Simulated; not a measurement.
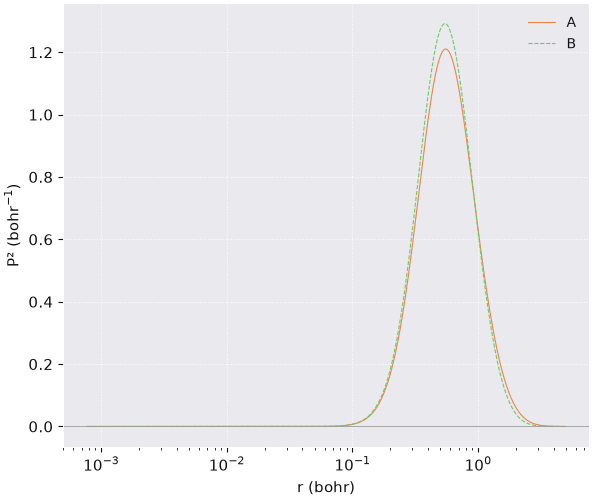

Two charge states of terbium were computed: Tb³⁺ in [Xe] 4f8 (4f5/2: 6, 4f7/2: 2); Tb⁴⁺ in [Xe] 4f7 (open shells shared over both j by 2j + 1). Computed with the in-house radial solver: Dirac Kohn-Sham, PBEsol, spin-unpolarised, spherical densities, point nucleus.

The plot shows P² of the 4f7/2 orbital in both runs (large components where relativistic).

Q: Assign A and B.

Answer: A is Tb³⁺ in [Xe] 4f8 (4f5/2: 6, 4f7/2: 2) (⟨r⟩ = 0.835 bohr, eigenvalue −33.7 eV); B is Tb⁴⁺ in [Xe] 4f7 (open shells shared over both j by 2j + 1) (⟨r⟩ = 0.785 bohr, eigenvalue −53.9 eV). Fewer electrons screen less, so the orbital shrinks.

Timing: two timed runs behind this took 0.21 s of wall time each, on one thread (processor not recorded).
